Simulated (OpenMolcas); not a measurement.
## Run report: V³⁺, multiconfigurational calculation

System: V³⁺, among 6 point charges of −1.43 e at 1.82 Å, octahedron (Oh), whose field is part of the energies.
Method: state-averaged CASSCF, active space 2 electrons in the shell 3d, basis ANO-RCC-VDZP, DKH2 scalar Hamiltonian, spin-orbit coupling by RASSI with atomic mean-field integrals (OpenMolcas).

### Input file
```
&GATEWAY
Coord
1

V 0.0 0.0 0.0
Basis=ANO-RCC-VDZP
Group=XYZ
NoMove
AngMom=0.0 0.0 0.0
AMFI
XField
3 Angstrom 0
1.820000 0.000000 0.000000 -1.430000
0.000000 1.820000 0.000000 -1.430000
0.000000 0.000000 1.820000 -1.430000
&SEWARD
&RASSCF
FileOrb=start.orb
Symmetry=1
Spin=3
nActEl=2 0 0
Inactive=3 6
Ras2=5 0
CIRoot=10 10 1
SDav=10
CIMx=300
Iter=120 100
PrWF=0.3
OrbListing=Nothing
MaxOrb=0
>>> COPY $Project.JobIph JOB001
&RASSCF
FileOrb=start.orb
Symmetry=1
Spin=1
nActEl=2 0 0
Inactive=3 6
Ras2=5 0
CIRoot=15 15 1
SDav=15
CIMx=300
Iter=120 100
PrWF=0.3
OrbListing=Nothing
MaxOrb=0
>>> COPY $Project.JobIph JOB002
&RASSI
NrOfJobIphs=2 10 15
1 2 3 4 5 6 7 8 9 10
1 2 3 4 5 6 7 8 9 10 11 12 13 14 15
IphNames
JOB001
JOB002
EJob
SpinOrbit
DIPRint=1.0
SOCoupling=1000.0
Subsets=2
Property=9
'ANGMOM' 1 'ANGMOM' 2 'ANGMOM' 3 'MLTPL  1' 1 'MLTPL  1' 2 'MLTPL  1' 3
'AMFI' 1 'AMFI' 2 'AMFI' 3
SOProperty=3
'ANGMOM' 1 'ANGMOM' 2 'ANGMOM' 3
```

The file start.orb holds starting orbitals from an earlier step. A driver script formed the levels outside the program, from RASSI's spin-orbit matrix and the active-space energies, averaged over the components of each term or state.

Run as:
```bash
OMP_NUM_THREADS=1 MOLCAS_MEM=1689 MOLCAS_PROJECT=a pymolcas a.inp > a.log  # once for each step of the input, in one work folder
```

### Log (extracts)
```
--- SEWARD ---
Basis set label: V.ANO-RCC...5S4P2D1F.

      Electronic valence basis set:
      ------------------
      Associated Effective Charge  23.000000 au
      Associated Actual Charge     23.000000 au
      Nuclear Model: Point charge

      Shell  nPrim  nBasis  Cartesian Spherical Contaminant
         s      21       5        X
         p      15       4        X
         d      10       2                 X
         f       6       1                 X
                  Relativistic Douglas-Kroll-Hess integrals:
                    - DKH order of Hamiltonian: 2
                    - DKH order of Properties : 0
                  Atomic mean-field integrals
--- RASSCF ---
Wave function specifications:
      -----------------------------

      Number of closed shell electrons          18
      Number of electrons in active shells       2
      Max number of holes in RAS1 space          0
      Max nr of electrons in RAS3 space          0
      Number of inactive orbitals                9
      Number of active orbitals                  5
      Number of secondary orbitals              20
      Spin quantum number                      1.0
      State symmetry                             1
Orbital specifications:
      -----------------------

      Symmetry species                           1   2
                                                ag  au
      Frozen orbitals                            0   0
      Inactive orbitals                          3   6
      Active orbitals                            5   0
      RAS1 orbitals                              0   0
      RAS2 orbitals                              5   0
      RAS3 orbitals                              0   0
      Secondary orbitals                         7  13
      Deleted orbitals                           0   0
      Number of basis functions                 15  19
      Number of CSFs                            10
      Number of root(s) required                10
      Iter CI   SX   CI       RASSCF       Energy    max ROT     max BLB   max BLB  Level Ln srch  Step   QN
          iter iter root      energy       change     param      element    value   shift minimum  type update
 Nr of preliminary CI iterations:   1
        1   1    6    0  -953.69200578    0.00E+00  -1.82E-01*   6  12 2 -3.27E-01*  0.69   0.00    SX    NO
        2   1    5    0  -953.83672562   -1.45E-01*  4.41E-02    6  12 2  5.01E-02*  0.83   0.00    SX    NO
        3   1    5    0  -953.84334716   -6.62E-03* -1.77E-02    4  10 2  2.25E-02*  0.84   0.00    SX    NO
        4   1    5    0  -953.84449881   -1.15E-03*  7.15E-03    4  10 2  9.45E-03*  0.85   0.00    SX    NO
        5   1    4    0  -953.84470755   -2.09E-04*  5.25E-03    4  10 2  3.95E-03*  0.85   1.75    LS   YES
        6   1    4    0  -953.84475446   -4.69E-05*  4.65E-04    5   8 2 -6.37E-04*  0.85   1.02    QN   YES
        7   1    4    0  -953.84475529   -8.40E-07* -3.10E-04    6   9 2 -2.43E-04*  0.85   1.67    LS   YES
        8   1    3    0  -953.84475545   -1.60E-07*  1.09E-04    2  11 2 -5.71E-05   0.85   1.00    QN   YES
        9   1    3    0  -953.84475547   -1.37E-08*  1.59E-05    3   9 1  1.89E-05   0.85   1.12    QN   YES
       10   1    3    0  -953.84475547   -6.13E-10   3.78E-06    4   7 2  5.55E-06   0.85   1.27    QN   YES
      Convergence after 10 iterations
       11   1    3    0  -953.84475547   -4.96E-11   3.78E-06    5   8 2  5.50E-07   0.85   1.27    QN   YES
      Natural orbitals and occupation numbers for root  1
      sym 1:   0.108857   0.891143   0.000000   0.891143   0.108857
      Natural orbitals and occupation numbers for root  2
      sym 1:   0.963587   0.036413  -0.000000   0.963587   0.036413
      Natural orbitals and occupation numbers for root  3
      sym 1:   0.963587   0.963587   0.036413   0.036413  -0.000000
::    RASSCF root number  1 Total energy:   -953.88562081
::    RASSCF root number  2 Total energy:   -953.88562081
::    RASSCF root number  3 Total energy:   -953.88562081
::    RASSCF root number  4 Total energy:   -953.86131073
::    RASSCF root number  5 Total energy:   -953.86131073
::    RASSCF root number  6 Total energy:   -953.86131073
::    RASSCF root number  7 Total energy:   -953.83202066
::    RASSCF root number  8 Total energy:   -953.79157981
::    RASSCF root number  9 Total energy:   -953.79157981
::    RASSCF root number 10 Total energy:   -953.79157981
--- RASSCF ---
Wave function specifications:
      -----------------------------

      Number of closed shell electrons          18
      Number of electrons in active shells       2
      Max number of holes in RAS1 space          0
      Max nr of electrons in RAS3 space          0
      Number of inactive orbitals                9
      Number of active orbitals                  5
      Number of secondary orbitals              20
      Spin quantum number                      0.0
      State symmetry                             1
Orbital specifications:
      -----------------------

      Symmetry species                           1   2
                                                ag  au
      Frozen orbitals                            0   0
      Inactive orbitals                          3   6
      Active orbitals                            5   0
      RAS1 orbitals                              0   0
      RAS2 orbitals                              5   0
      RAS3 orbitals                              0   0
      Secondary orbitals                         7  13
      Deleted orbitals                           0   0
      Number of basis functions                 15  19
      Number of CSFs                            15
      Number of root(s) required                15
      Iter CI   SX   CI       RASSCF       Energy    max ROT     max BLB   max BLB  Level Ln srch  Step   QN
          iter iter root      energy       change     param      element    value   shift minimum  type update
 Nr of preliminary CI iterations:   1
        1   1    3    0  -953.77284199    0.00E+00  -1.26E-02    4  11 1 -6.96E-03*  0.85   0.00    SX    NO
        2   1    5    0  -953.77344772   -6.06E-04*  4.82E-03    4  12 2 -5.40E-03*  0.84   0.00    SX    NO
        3   1    4    0  -953.77355282   -1.05E-04* -2.20E-03    4  12 2 -2.64E-03*  0.84   0.00    SX    NO
        4   1    4    0  -953.77357442   -2.16E-05* -1.02E-03    4  12 2 -1.20E-03*  0.84   0.00    SX    NO
        5   1    4    0  -953.77357891   -4.49E-06* -8.56E-04    4  12 2 -5.38E-04*  0.84   1.84    LS   YES
        6   1    4    0  -953.77358010   -1.19E-06* -3.40E-05    4   9 2  3.38E-05   0.84   1.00    QN   YES
        7   1    3    0  -953.77358010   -4.59E-09  -2.53E-05    4   9 2  1.11E-05   0.84   1.69    QN   YES
      Convergence after  7 iterations
        8   1    3    0  -953.77358011   -9.35E-10  -2.53E-05    5   7 2 -1.30E-06   0.84   1.69    QN   YES
      Natural orbitals and occupation numbers for root  1
      sym 1:   0.186801   0.811756   0.187859   0.813585   0.000000
      Natural orbitals and occupation numbers for root  2
      sym 1:   0.917313   0.199475   0.000485   0.765805   0.116921
      Natural orbitals and occupation numbers for root  3
      sym 1:   0.883858   0.802549   0.178806   0.134653   0.000135
::    RASSCF root number  1 Total energy:   -953.81901547
::    RASSCF root number  2 Total energy:   -953.81901547
::    RASSCF root number  3 Total energy:   -953.81901547
::    RASSCF root number  4 Total energy:   -953.81548711
::    RASSCF root number  5 Total energy:   -953.81548711
::    RASSCF root number  6 Total energy:   -953.77697566
::    RASSCF root number  7 Total energy:   -953.77697566
::    RASSCF root number  8 Total energy:   -953.77697566
::    RASSCF root number  9 Total energy:   -953.76684369
::    RASSCF root number 10 Total energy:   -953.76556529
::    RASSCF root number 11 Total energy:   -953.76556529
::    RASSCF root number 12 Total energy:   -953.76556529
::    RASSCF root number 13 Total energy:   -953.74851806
::    RASSCF root number 14 Total energy:   -953.74851806
::    RASSCF root number 15 Total energy:   -953.62417831
--- RASSI ---
SPIN-FREE ENERGIES:
  (Shifted by EMIN (a.u.) =       -953.8856208056)

 SF State       Relative EMIN(au)   Rel lowest level(eV)    D:o, cm**(-1)      L_eff

     1             0.0000000000        0.0000000000              0.0000         3.0
     2             0.0000000000        0.0000000000              0.0000         3.0
     3             0.0000000000        0.0000000000              0.0000         3.0
     4             0.0243100721        0.6615107611           5335.4441         3.0
     5             0.0243100721        0.6615107611           5335.4441         3.0
     6             0.0243100721        0.6615107611           5335.4441         3.0
     7             0.0536001472        1.4585343088          11763.8726         3.0
    11             0.0666053403        1.8124236412          14618.1825         2.4
    12             0.0666053403        1.8124236412          14618.1825         2.4
    13             0.0666053403        1.8124236412          14618.1825         2.4
    14             0.0701336962        1.9084350961          15392.5671         2.8
    15             0.0701336962        1.9084350961          15392.5671         2.8
    10             0.0940409998        2.5589859694          20639.6138         1.1
     8             0.0940409998        2.5589859694          20639.6138         1.1
     9             0.0940409998        2.5589859694          20639.6138         1.1
    16             0.1086451481        2.9563850891          23844.8538         3.7
    17             0.1086451481        2.9563850891          23844.8538         3.7
    18             0.1086451481        2.9563850891          23844.8538         3.7
    19             0.1187771203        3.2320900983          26068.5647         3.9
    20             0.1200555114        3.2668768903          26349.1391         4.0
    21             0.1200555114        3.2668768903          26349.1391         4.0
    22             0.1200555114        3.2668768903          26349.1391         4.0
    23             0.1371027465        3.7307557898          30090.5747         3.5
    24             0.1371027465        3.7307557898          30090.5747         3.5
    25             0.2614424953        7.1142127209          57379.9953         0.7
     Dipole printing threshold changed to   1.00000000E+00
Eigenvalues of complex Hamiltonian:
   -----------------------------------
  (Shifted by EMIN (a.u.) =       -953.8856208056)

 SO State       Relative EMIN(au)   Rel lowest level(eV)    D:o, cm**(-1)     J-value

     1            -0.0008249636        0.0000000000              0.0000         2.1
     2            -0.0008249636        0.0000000000              0.0000         2.2
     3            -0.0007508315        0.0020172382             16.2701         2.2
     4            -0.0007508315        0.0020172382             16.2701         2.2
     5            -0.0007508315        0.0020172382             16.2701         2.2
     6             0.0006595615        0.0403959878            325.8156         2.3
     7             0.0006595615        0.0403959878            325.8156         3.1
     8             0.0006595615        0.0403959878            325.8156         3.1
     9             0.0013933577        0.0603635998            486.8653         3.2
    10             0.0238379260        0.6711114158           5412.8786         2.4
    11             0.0240098951        0.6757909329           5450.6215         2.4
    12             0.0240098951        0.6757909329           5450.6215         2.4
    13             0.0240098951        0.6757909329           5450.6215         2.5
    14             0.0245791015        0.6912798290           5575.5478         2.8
    15             0.0245791015        0.6912798290           5575.5478         2.8
    16             0.0245791015        0.6912798290           5575.5478         2.5
    17             0.0246370771        0.6928574243           5588.2720         3.0
    18             0.0246370771        0.6928574243           5588.2720         2.6
    19             0.0536409844        1.4820939488          11953.8939         2.6
    20             0.0536409844        1.4820939488          11953.8939         2.8
    21             0.0536409844        1.4820939488          11953.8939         2.6
    22             0.0666086786        1.8349628854          14799.9738         2.0
    23             0.0666086786        1.8349628854          14799.9738         2.0
    24             0.0666086786        1.8349628854          14799.9738         1.6
    25             0.0700815608        1.9294648248          15562.1833         2.3
    26             0.0700815608        1.9294648248          15562.1833         2.1
    27             0.0930728675        2.5550901511          20608.1919         0.2
    28             0.0935759974        2.5687810126          20718.6161         0.7
    29             0.0935759974        2.5687810126          20718.6161         0.7
    30             0.0935759974        2.5687810126          20718.6161         1.0
    31             0.0945421384        2.5950710482          20930.6596         1.8
    32             0.0945421384        2.5950710482          20930.6596         1.8
    33             0.0945421384        2.5950710482          20930.6596         1.0
    34             0.0945640841        2.5956682209          20935.4761         2.0
    35             0.0945640841        2.5956682209          20935.4761         1.0
    36             0.1086786965        2.9797463908          24033.2754         2.9
    37             0.1086786965        2.9797463908          24033.2754         3.2
    38             0.1086786965        2.9797463908          24033.2754         2.8
    39             0.1187924252        3.2549549704          26252.9823         3.1
    40             0.1200640689        3.2895581568          26532.0758         1.6
    41             0.1200640689        3.2895581568          26532.0758         3.8
Weights of the five most important spin-orbit-free states for each spin-orbit state.

 SO State  Total energy (au)           Spin-free states, spin, and weights
 -------------------------------------------------------------------------------------------------------
    1        -0.000825       3 1.0  0.4863    2 1.0  0.4088    1 1.0  0.1005    6 1.0  0.0023    5 1.0  0.0013
    2        -0.000825       1 1.0  0.5632    2 1.0  0.2550    3 1.0  0.1774    4 1.0  0.0023    5 1.0  0.0014
    3        -0.000751       3 1.0  0.4833    2 1.0  0.2942    1 1.0  0.2208    4 1.0  0.0006    5 1.0  0.0005
    4        -0.000751       1 1.0  0.3718    3 1.0  0.3434    2 1.0  0.2831    6 1.0  0.0005    4 1.0  0.0005
    5        -0.000751       2 1.0  0.4210    1 1.0  0.4058    3 1.0  0.1716    6 1.0  0.0006    5 1.0  0.0005
    6         0.000660       3 1.0  0.4917    2 1.0  0.4879    1 1.0  0.0189    4 1.0  0.0008    5 1.0  0.0007
    7         0.000660       3 1.0  0.4984    1 1.0  0.4884    2 1.0  0.0116    6 1.0  0.0007    4 1.0  0.0007
    8         0.000660       2 1.0  0.4990    1 1.0  0.4911    3 1.0  0.0083    6 1.0  0.0008    5 1.0  0.0007
    9         0.001393       3 1.0  0.3333    1 1.0  0.3333    2 1.0  0.3333   19 0.0  0.0001   10 1.0  0.0000
   10         0.023838       4 1.0  0.3333    5 1.0  0.3333    6 1.0  0.3333    1 1.0  0.0000    2 1.0  0.0000
   11         0.024010       6 1.0  0.4977    5 1.0  0.2911    4 1.0  0.2067    7 1.0  0.0022    1 1.0  0.0007
   12         0.024010       6 1.0  0.4977    4 1.0  0.2911    5 1.0  0.2067    7 1.0  0.0022    1 1.0  0.0007
```

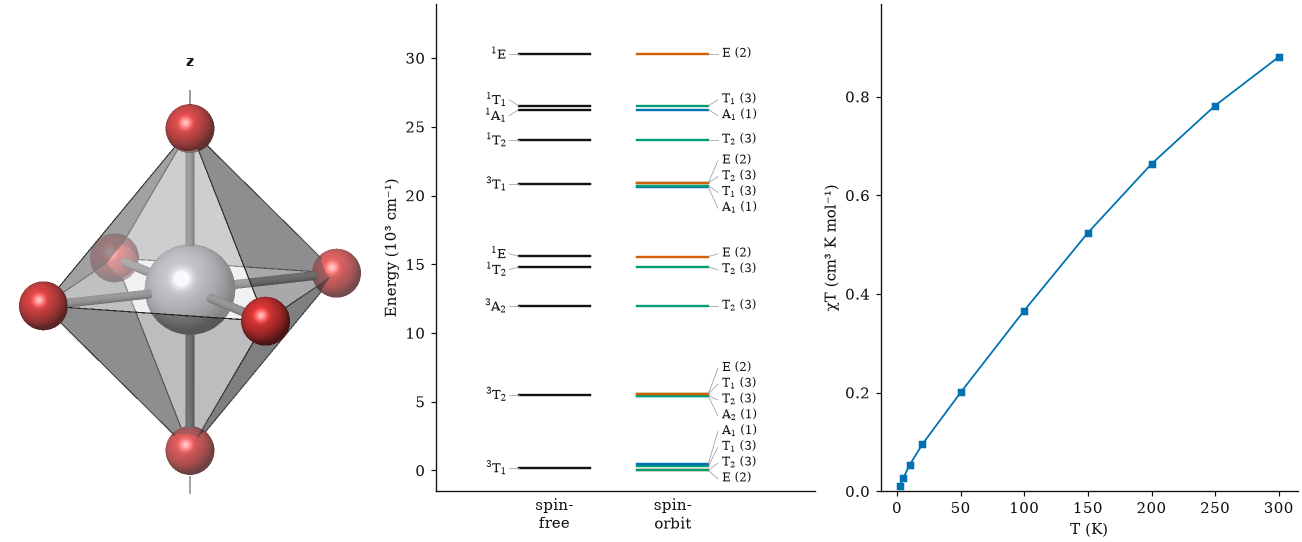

Fig. 1: V³⁺ (3d²) among 6 point charges of −1.43 e at 1.82 Å, arranged as: octahedron (Oh), with its levels and susceptibility. Labels give the representation in O, Td, D4 or D3 as the site allows (double group for half-integer spin) where it could be assigned and, in brackets, the degeneracy; spin-free states, where drawn, share the zero of the spin-orbit levels. Powder susceptibility by Van Vleck's formula. The ground level is E, doubly degenerate, 100 % from states of spin multiplicity 3. Its principal g values are all close to zero. The next level lies at 16 cm⁻¹ (T₂). The lowest spin-free state is ³T₁, from the free-ion F term; of the same spin there follow at 5,340 cm⁻¹ (³T₂), 11,800 cm⁻¹ (³A₂) and 20,600 cm⁻¹ (³T₁) above it. χT is 0.0109 cm³ K mol⁻¹ at 2 K and 0.881 at 300 K, an effective moment of 2.65 μB.

### Summary

- outcome: converged
- energy of the lowest spin-free term: −953.88562 hartree
- energy of the lowest spin-orbit level: −953.88645 hartree
- largest spread among components of a term: 0.0 cm⁻¹
- hardware: 1 thread of Arm Neoverse V2, 24 GiB of memory available, shared host
- wall time: 4.4 s
- peak memory: 0.35 GiB

### Remarks

Without dynamic correlation the splittings between terms come out too large, often by 20 to 50 %. Limits: point charges lack covalency, field too small at true ligand charges.
